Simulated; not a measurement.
## Geometry relaxation of Rb2NiF6 (part 1 of 3)

System: Rb2NiF6 (Fm-3m, 9 atoms in the cell).
Method: DFT PBE+U+D3(BJ), scalar-relativistic, plane waves, PAW, Ueff = 6.2 eV on Ni d, spin-polarised.

The structure derives from a Materials Project entry. It belongs to a series of runs on one base structure; here: 1 of 1 Na taken out, relaxed.

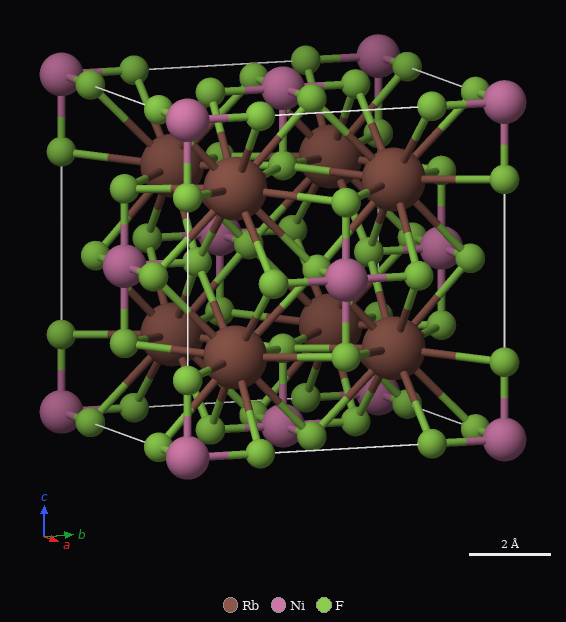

*The structure as given in the input (ball-and-stick view of the cell 4 times as large as that of the calculation, set on its symmetry axes, seen slightly off an axis).*

### Key numbers

| quantity | value |
| --- | --- |
| outcome | converged |
| space group (tolerance 0.01 Å) | Fm-3m (225) |
| electrons treated | 78 |
| free energy | −17225.8636 eV |
| Fermi energy | 1.978 eV |
| gap on the k-point mesh | 2.35 eV |
| net moment of the cell | 0.00 μB |
| integrated absolute moment | 0.00 μB |
| pressure | 0.07 GPa |
| final volume | 153.66 Å³ |
| largest force (length of the vector) at the end | 0.001 eV/Å |
| final cell | a = 6.012 Å, b = 6.012 Å, c = 6.012 Å, α = 60.00°, β = 60.00°, γ = 60.00° |
| hardware | 2 threads of Intel Xeon (Emerald Rapids), 16 GiB of memory available, shared host |
| wall time | 30 s (CPU time 56 s) |
| peak memory | 0.65 GiB |

The electronic state found may not be the lowest one. The program warns: some starting moments were not kept.

### Input
```yaml
crystal:
  lattice:
    - [0.0, 4.2318817314, 4.2318817314]
    - [4.2318817314, 0.0, 4.2318817314]
    - [4.2318817314, 4.2318817314, 0.0]
  atoms:
    - { symbol: Rb, position: [0.25, 0.25, 0.25] }
    - { symbol: Rb, position: [0.75, 0.75, 0.75] }
    - { symbol: Ni, position: [0.0, 0.0, 0.0], spin: 1.02 }
    - { symbol: F, position: [0.7710110121, 0.7710110121, 0.2289889879], spin: -0.17 }
    - { symbol: F, position: [0.7710110121, 0.2289889879, 0.7710110121], spin: -0.17 }
    - { symbol: F, position: [0.2289889879, 0.7710110121, 0.2289889879], spin: -0.17 }
    - { symbol: F, position: [0.7710110121, 0.2289889879, 0.2289889879], spin: -0.17 }
    - { symbol: F, position: [0.2289889879, 0.2289889879, 0.7710110121], spin: -0.17 }
    - { symbol: F, position: [0.2289889879, 0.7710110121, 0.7710110121], spin: -0.17 }
basis:
  ecutwfc: 420
kpoints:
  mp_grid: { grid: [4, 4, 4] }
hamiltonian:
  xc: pbe
  dispersion: d3bj
  hubbard: { sites: [{ species: Ni, l: d, u_eff: 6.2 }] }
scf:
  occupations: { method: gaussian, width: 0.1 }
output:
  forces: true
  stress: true
  eigenvalues: true
  populations: true
magnetization:
  spin_polarized: true
relax:
  adjacent_minimum: "off"
  f_tol: 0.0325
  max_steps: 70
  cell: { stress_tol: 0.24 }
```

Launch command:
```bash
dft run input.yaml --threads 2 --pin off --max-ram 5120MiB --backend cpu --events-out ev --progress --plain --runs-dir out
```

### The program's output
```
Rb: projections on atomic orbitals take those of the free atom [Ar 3d10] 4s2 4p6 5s1, of charge +0.00 (hamiltonian.pseudopotentials.projection_atoms); the dataset's partial waves leave at most 2.5e-6 of an orbital's norm unspanned inside its sphere
Ni: projections on atomic orbitals take those of the free atom [Ne] 3s2 3p6 3d8 4s2, of charge +0.00 (hamiltonian.pseudopotentials.projection_atoms); the dataset's partial waves leave at most 1.6e-6 of an orbital's norm unspanned inside its sphere
F: projections on atomic orbitals take those of the free atom [He] 2s2 2p5, of charge +0.00 (hamiltonian.pseudopotentials.projection_atoms); the dataset's partial waves leave at most 1.6e-8 of an orbital's norm unspanned inside its sphere
Engine: dft, x86_64-unknown-linux-gnu
Pseudopotentials: kind: paw
Pseudopotential: Rb, paw, valence charge 9, recommended cutoff 420 eV (normal), Rb.paw
Pseudopotential: Ni, paw, valence charge 18, recommended cutoff 420 eV (normal), Ni.paw
Pseudopotential: F, paw, valence charge 7, recommended cutoff 420 eV (normal), F.paw
Functional definition: PBE
  parameter kappa = 0.804
  parameter beta = 0.06672455060314922
  exchange = pbe_x(kappa = kappa, mu = beta*pi^2/3)
  correlation = pbe_c(beta = beta)
Crystal: 9 atoms, lattice volume = 151.576 Å³
Basis set: ecut = 420 eV, 2975 PW (Γ), exchange–correlation on 90×90×90 points (8 copies of the dense FFT grid, shifted against one another)
Bands: 50, of which v1, the nominal top of the filled ones, is band 39 counted from 1 (38 counted from 0)
Symmetry: 48 space group operations
Space group: Fm-3m (ITA 225), of the structure as read, at distance tolerance 5.3e-5 Å
Magnetic group: BNS 225.116 (UNI 1618), of the structure as read, at distance tolerance 5.3e-5 Å
k-points: 8 of 64
Non-local potential: Rb, projectors of the file, l = 0: 3, l = 1: 2, l = 2: 2
Non-local potential: Ni, projectors of the file, l = 0: 3, l = 1: 2, l = 2: 3, l = 3: 1
Non-local potential: F, projectors of the file, l = 0: 2, l = 1: 2, l = 2: 1
PAW form: soft (Blöchl's): semilocal exchange-correlation on the pseudo side does not see the compensation charge
PAW one-centre angular grid: Rb, 110 points (default); XC on 64 Gauss nodes
PAW one-centre angular grid: Ni, 590 points (default); XC on 64 Gauss nodes
PAW one-centre angular grid: F, 110 points (default); XC on 64 Gauss nodes
Initial density: superposition of atomic densities (chi_scale 0.1, normalization cell, long waves kept (reshape's long-wave potential 0.01 eV rms))
Starting moments: Σ|m| = 2.04 μB on 7 of 9 sites
Starting magnetic order: compensated ferrimagnet; no operation exchanges its spin sublattices
Initial wavefunctions: pseudopotential atomic-orbital guess
Functional: x = pbe(κ = 0.804, μ = 0.2195149727645171), c = pbe(β = 0.06672455060314922)
SCF iter   1: F=—  HF=-17251.211856 eV  |F-HF|=—  |Δ(HF+E_count)|=         —  Δρ=1.88e-1 (↑1.36e-1 ↓1.88e-1)  dr2=1.28e2  dr2_m=2.34e0  M=-1.912 μB ∫|m|=1.965 μB  β_m=0.30  ethr=3.10e-3  ⟨swp⟩=7.1  Hψ=3379  notcnv=0  defer=16
preconditioner: auto → Kerker (q_TF=auto, 2.442 Å⁻¹)  [metal: Δε(μ)=0.029 eV  Ē_g=14.878 eV  σ=0.100 eV  W_gap=0.16  n_scr=26 (ndim 8)  ℏωp=24.5 eV  f_vac=0.055  D(μ)=18.77/eV (n_scr^D=282)]
spin=Collinear: Kerker preconditioning applied to the charge; magnetization (m = ρ↑ − ρ↓) channel mixes plain (no charge-response kernel on spin).
SCF iter   2: F=—  HF=-17226.836496 eV  |F-HF|=—  |Δ(HF+E_count)|=    2.44e1  Δρ=4.61e-2 (↑4.20e-2 ↓4.61e-2)  dr2=8.30e0  dr2_m=4.22e-1  M=0.000 μB ∫|m|=0.770 μB  β_m=0.30  ethr=3.10e-3  ⟨swp⟩=3.6  Hψ=2254  notcnv=0  defer=50
preconditioner: auto → Resta (q_TF=auto, 2.442 Å⁻¹)  ε∞=3.8  [insulator: Δε(μ)=0.892 eV  Ē_g=14.737 eV  σ=0.100 eV  W_gap=1.00  n_scr=26 (ndim 8)  ℏωp=24.5 eV  f_vac=0.047  D(μ)=0.00/eV (n_scr^D=0)  ε∞_Penn≈3.8]
spin=Collinear: Resta preconditioning applied to the charge; magnetization (m = ρ↑ − ρ↓) channel mixes plain (no charge-response kernel on spin).
SCF iter   3: F=—  HF=-17225.043840 eV  |F-HF|=—  |Δ(HF+E_count)|=    1.79e0  Δρ=3.21e-2 (↑3.21e-2 ↓2.61e-2)  dr2=2.94e0  dr2_m=1.87e-1  M=0.000 μB ∫|m|=0.796 μB  β_m=0.30  ethr=3.10e-3  ⟨swp⟩=3.0  Hψ=1748  notcnv=0  defer=58
SCF iter   4: F=—  HF=-17224.621152 eV  |F-HF|=—  |Δ(HF+E_count)|=   4.23e-1  Δρ=1.60e-2 (↑1.13e-2 ↓1.60e-2)  dr2=8.44e-1  dr2_m=7.77e-2  M=0.000 μB ∫|m|=0.813 μB  β_m=0.30  ethr=3.10e-3  ⟨swp⟩=3.2  Hψ=1617  notcnv=0  defer=58
SCF iter   5: F=—  HF=-17225.343078 eV  |F-HF|=—  |Δ(HF+E_count)|=   7.22e-1  Δρ=4.16e-2 (↑4.16e-2 ↓3.11e-2)  dr2=6.49e0  dr2_m=6.86e-2  M=0.000 μB ∫|m|=0.734 μB  β_m=0.30  ethr=1.08e-3  ⟨swp⟩=3.0  Hψ=1762  notcnv=0  defer=58
SCF iter   6: F=—  HF=-17225.192097 eV  |F-HF|=—  |Δ(HF+E_count)|=   1.51e-1  Δρ=2.16e-2 (↑2.16e-2 ↓1.75e-2)  dr2=2.05e0  dr2_m=2.26e-2  M=0.000 μB ∫|m|=0.780 μB  β_m=0.30  ethr=1.08e-3  ⟨swp⟩=2.5  Hψ=1315  notcnv=0  defer=58
SCF iter   7: F=—  HF=-17225.288662 eV  |F-HF|=—  |Δ(HF+E_count)|=   9.66e-2  Δρ=2.60e-2 (↑2.60e-2 ↓2.58e-2)  dr2=2.80e0  dr2_m=8.03e-3  M=0.000 μB ∫|m|=0.816 μB  β_m=0.30  ethr=1.08e-3  ⟨swp⟩=3.1  Hψ=1670  notcnv=0  defer=58
SCF iter   8: F=—  HF=-17225.069567 eV  |F-HF|=—  |Δ(HF+E_count)|=   2.19e-1  Δρ=1.05e-2 (↑1.05e-2 ↓8.64e-3)  dr2=4.05e-1  dr2_m=5.32e-3  M=0.000 μB ∫|m|=0.848 μB  β_m=0.30  ethr=1.08e-3  ⟨swp⟩=2.6  Hψ=1390  notcnv=0  defer=58
SCF iter   9: F=—  HF=-17225.061270 eV  |F-HF|=—  |Δ(HF+E_count)|=   8.30e-3  Δρ=5.77e-3 (↑5.77e-3 ↓3.19e-3)  dr2=8.62e-2  dr2_m=4.45e-3  M=0.000 μB ∫|m|=0.875 μB  β_m=0.30  ethr=5.19e-4  ⟨swp⟩=2.0  Hψ=774  notcnv=0  defer=58
SCF iter  10: F=—  HF=-17225.069933 eV  |F-HF|=—  |Δ(HF+E_count)|=   8.66e-3  Δρ=1.83e-3 (↑1.83e-3 ↓1.74e-3)  dr2=4.43e-4  dr2_m=4.25e-3  M=0.000 μB ∫|m|=0.901 μB  β_m=0.30  ethr=1.10e-4  ⟨swp⟩=1.0  Hψ=742  notcnv=0  defer=58
SCF iter  11: F=—  HF=-17225.082529 eV  |F-HF|=—  |Δ(HF+E_count)|=   1.26e-2  Δρ=2.86e-3 (↑8.95e-4 ↓2.86e-3)  dr2=5.74e-3  dr2_m=4.64e-3  M=0.000 μB ∫|m|=0.930 μB  β_m=1.00  ethr=5.68e-7  ⟨swp⟩=2.1  Hψ=993  notcnv=0  defer=58
SCF iter  12: F=—  HF=-17225.091746 eV  |F-HF|=—  |Δ(HF+E_count)|=   9.22e-3  Δρ=3.14e-3 (↑3.14e-3 ↓9.33e-4)  dr2=1.86e-2  dr2_m=1.72e-3  M=0.000 μB ∫|m|=0.975 μB  β_m=1.00  ethr=5.68e-7  ⟨swp⟩=3.0  Hψ=1542  notcnv=0  defer=58
SCF iter  13: F=—  HF=-17225.094126 eV  |F-HF|=—  |Δ(HF+E_count)|=   2.38e-3  Δρ=1.33e-3 (↑3.13e-4 ↓1.33e-3)  dr2=1.38e-3  dr2_m=9.29e-4  M=0.000 μB ∫|m|=1.009 μB  β_m=1.00  ethr=5.68e-7  ⟨swp⟩=2.0  Hψ=1374  notcnv=0  defer=58
SCF iter  14: F=—  HF=-17225.099024 eV  |F-HF|=—  |Δ(HF+E_count)|=   4.90e-3  Δρ=1.90e-3 (↑2.66e-4 ↓1.90e-3)  dr2=5.99e-3  dr2_m=9.35e-4  M=0.000 μB ∫|m|=1.045 μB  β_m=1.00  ethr=5.68e-7  ⟨swp⟩=1.5  Hψ=843  notcnv=0  defer=58
SCF iter  15: F=—  HF=-17225.103012 eV  |F-HF|=—  |Δ(HF+E_count)|=   3.99e-3  Δρ=2.13e-3 (↑4.60e-4 ↓2.13e-3)  dr2=8.65e-3  dr2_m=9.75e-4  M=0.000 μB ∫|m|=1.081 μB  β_m=1.00  ethr=5.68e-7  ⟨swp⟩=1.5  Hψ=774  notcnv=0  defer=58
SCF iter  16: F=—  HF=-17225.107422 eV  |F-HF|=—  |Δ(HF+E_count)|=   4.41e-3  Δρ=2.84e-3 (↑1.24e-3 ↓2.84e-3)  dr2=2.13e-2  dr2_m=8.95e-4  M=0.000 μB ∫|m|=1.117 μB  β_m=0.30  ethr=5.68e-7  ⟨swp⟩=1.5  Hψ=818  notcnv=0  defer=58
Mixer restart at iter 16: flushing history
spin-set hold released at iteration 16 (site moments' squared step at or under half its running peak, from the soft ceiling on): the magnetisation degrees of freedom join the quasi-Newton model from the next iteration; the mixer history was flushed
SCF iter  17: F=—  HF=-17225.110271 eV  |F-HF|=—  |Δ(HF+E_count)|=   2.85e-3  Δρ=2.97e-3 (↑2.97e-3 ↓3.46e-4)  dr2=7.54e-3  dr2_m=3.35e-3  M=0.000 μB ∫|m|=1.155 μB  β_m=0.29  ethr=5.68e-7  ⟨swp⟩=2.9  Hψ=1466  notcnv=0  defer=58
SCF iter  18: F=—  HF=-17225.111712 eV  |F-HF|=—  |Δ(HF+E_count)|=   1.44e-3  Δρ=2.25e-3 (↑1.09e-3 ↓2.25e-3)  dr2=2.13e-3  dr2_m=3.86e-3  M=0.000 μB ∫|m|=1.177 μB  β_m=0.30  ethr=5.68e-7  ⟨swp⟩=2.0  Hψ=1584  notcnv=0  defer=58
Mixer restart at iter 18: flushing history
SCF iter  19: F=—  HF=-17224.068239 eV  |F-HF|=—  |Δ(HF+E_count)|=         —  Δρ=2.31e-2 (↑2.31e-2 ↓2.05e-2)  dr2=7.67e-3  dr2_m=6.58e-1  M=0.000 μB ∫|m|=2.053 μB  β_m=1.00  ethr=5.68e-7  ⟨swp⟩=2.5  Hψ=1134  notcnv=0  defer=58
Mixer restart at iter 19: flushing history
SCF iter  20: F=—  HF=-17225.178958 eV  |F-HF|=—  |Δ(HF+E_count)|=    1.11e0  Δρ=6.40e-3 (↑6.40e-3 ↓4.62e-3)  dr2=1.25e-1  dr2_m=2.34e-3  M=0.000 μB ∫|m|=2.040 μB  β_m=0.65  ethr=6.41e-5  ⟨swp⟩=2.5  Hψ=1575  notcnv=0  defer=58
SCF iter  21: F=—  HF=-17225.243848 eV  |F-HF|=—  |Δ(HF+E_count)|=   6.49e-2  Δρ=1.31e-2 (↑1.31e-2 ↓1.07e-2)  dr2=5.96e-1  dr2_m=2.30e-3  M=0.000 μB ∫|m|=2.070 μB  β_m=0.43  ethr=6.41e-5  ⟨swp⟩=2.6  Hψ=1677  notcnv=0  defer=58  recentre
SCF iter  22: F=—  HF=-17225.164287 eV  |F-HF|=—  |Δ(HF+E_count)|=   7.96e-2  Δρ=2.44e-3 (↑2.44e-3 ↓1.75e-3)  dr2=1.79e-2  dr2_m=5.43e-4  M=0.000 μB ∫|m|=2.047 μB  β_m=0.56  ethr=6.41e-5  ⟨swp⟩=2.5  Hψ=1672  notcnv=0  defer=58
SCF iter  23: F=—  HF=-17225.162177 eV  |F-HF|=—  |Δ(HF+E_count)|=   2.11e-3  Δρ=5.10e-4 (↑5.10e-4 ↓1.56e-4)  dr2=3.87e-4  dr2_m=6.92e-5  M=0.000 μB ∫|m|=2.048 μB  β_m=0.56  ethr=2.29e-5  ⟨swp⟩=2.0  Hψ=1137  notcnv=0  defer=58
SCF iter  24: F=—  HF=-17225.162169 eV  |F-HF|=—  |Δ(HF+E_count)|=   7.78e-6  Δρ=1.52e-4 (↑1.32e-4 ↓1.52e-4)  dr2=1.34e-6  dr2_m=2.77e-5  M=0.000 μB ∫|m|=2.044 μB  β_m=0.78  ethr=4.96e-7  ⟨swp⟩=2.0  Hψ=911  notcnv=0  defer=58
SCF iter  25: F=—  HF=-17225.162188 eV  |F-HF|=—  |Δ(HF+E_count)|=   1.90e-5  Δρ=1.15e-4 (↑1.15e-4 ↓1.10e-4)  dr2=9.39e-7  dr2_m=1.71e-5  M=0.000 μB ∫|m|=2.040 μB  β_m=0.89  ethr=1.72e-9  ⟨swp⟩=2.0  Hψ=1325  notcnv=0  defer=58
SCF iter  26: F=—  HF=-17225.162215 eV  |F-HF|=—  |Δ(HF+E_count)|=   2.71e-5  Δρ=7.41e-5 (↑7.41e-5 ↓1.76e-5)  dr2=9.50e-6  dr2_m=1.15e-6  M=0.000 μB ∫|m|=2.030 μB  β_m=0.94  ethr=1.20e-9  ⟨swp⟩=2.5  Hψ=1400  notcnv=0  defer=58
SCF iter  27: F=—  HF=-17229.130147 eV  |F-HF|=—  |Δ(HF+E_count)|=         —  Δρ=5.39e-2 (↑5.39e-2 ↓5.02e-2)  dr2=4.92e-1  dr2_m=3.58e0  M=3.114 μB ∫|m|=3.142 μB  β_m=1.00  ethr=1.20e-9  ⟨swp⟩=2.0  Hψ=1321  notcnv=0  defer=58
Mixer restart at iter 27: flushing history
SCF iter  28: F=—  HF=-17225.545187 eV  |F-HF|=—  |Δ(HF+E_count)|=    3.58e0  Δρ=8.10e-2 (↑8.10e-2 ↓5.68e-2)  dr2=1.11e1  dr2_m=3.13e0  M=0.000 μB ∫|m|=1.234 μB  β_m=0.94  ethr=6.41e-5  ⟨swp⟩=3.7  Hψ=2453  notcnv=0  defer=58
SCF iter  29: F=—  HF=-17247.172823 eV  |F-HF|=—  |Δ(HF+E_count)|=    2.16e1  Δρ=2.01e-1 (↑1.52e-1 ↓2.01e-1)  dr2=1.30e2  dr2_m=1.13e0  M=-0.476 μB ∫|m|=0.520 μB  β_m=0.37  ethr=6.41e-5  ⟨swp⟩=4.1  Hψ=2961  notcnv=0  defer=57  recentre
SCF iter  30: F=—  HF=-17225.534125 eV  |F-HF|=—  |Δ(HF+E_count)|=    2.16e1  Δρ=5.27e-2 (↑5.27e-2 ↓3.79e-2)  dr2=5.76e0  dr2_m=1.05e0  M=0.000 μB ∫|m|=1.198 μB  β_m=0.43  ethr=6.41e-5  ⟨swp⟩=4.8  Hψ=2890  notcnv=0  defer=50
SCF iter  31: F=—  HF=-17225.133514 eV  |F-HF|=—  |Δ(HF+E_count)|=   4.01e-1  Δρ=1.78e-2 (↑1.78e-2 ↓7.67e-3)  dr2=2.95e-1  dr2_m=8.54e-2  M=0.000 μB ∫|m|=1.239 μB  β_m=0.51  ethr=6.41e-5  ⟨swp⟩=3.9  Hψ=2139  notcnv=0  defer=58
SCF iter  32: F=—  HF=-17225.125050 eV  |F-HF|=—  |Δ(HF+E_count)|=   8.46e-3  Δρ=8.64e-3 (↑8.64e-3 ↓3.56e-3)  dr2=4.53e-2  dr2_m=2.89e-2  M=0.000 μB ∫|m|=1.294 μB  β_m=0.76  ethr=6.41e-5  ⟨swp⟩=2.0  Hψ=1230  notcnv=0  defer=58
SCF iter  33: F=—  HF=-17225.132837 eV  |F-HF|=—  |Δ(HF+E_count)|=   7.79e-3  Δρ=3.13e-3 (↑2.17e-3 ↓3.13e-3)  dr2=5.15e-3  dr2_m=7.91e-3  M=0.000 μB ∫|m|=1.420 μB  β_m=0.88  ethr=5.81e-5  ⟨swp⟩=2.0  Hψ=1206  notcnv=0  defer=58
SCF iter  34: F=—  HF=-17225.139753 eV  |F-HF|=—  |Δ(HF+E_count)|=   6.92e-3  Δρ=4.02e-3 (↑4.02e-3 ↓2.49e-3)  dr2=8.35e-3  dr2_m=8.61e-3  M=0.000 μB ∫|m|=1.509 μB  β_m=0.59  ethr=6.60e-6  ⟨swp⟩=2.1  Hψ=1480  notcnv=0  defer=58
SCF iter  35: F=—  HF=-17225.156078 eV  |F-HF|=—  |Δ(HF+E_count)|=   1.63e-2  Δρ=5.48e-3 (↑5.48e-3 ↓2.58e-3)  dr2=3.49e-2  dr2_m=6.06e-3  M=0.000 μB ∫|m|=1.735 μB  β_m=0.78  ethr=6.60e-6  ⟨swp⟩=2.1  Hψ=1358  notcnv=0  defer=58
SCF iter  36: F=—  HF=-17225.162341 eV  |F-HF|=—  |Δ(HF+E_count)|=   6.26e-3  Δρ=2.29e-3 (↑2.29e-3 ↓1.30e-3)  dr2=7.07e-3  dr2_m=6.54e-4  M=0.000 μB ∫|m|=1.956 μB  β_m=0.97  ethr=6.60e-6  ⟨swp⟩=2.0  Hψ=1106  notcnv=0  defer=58
```
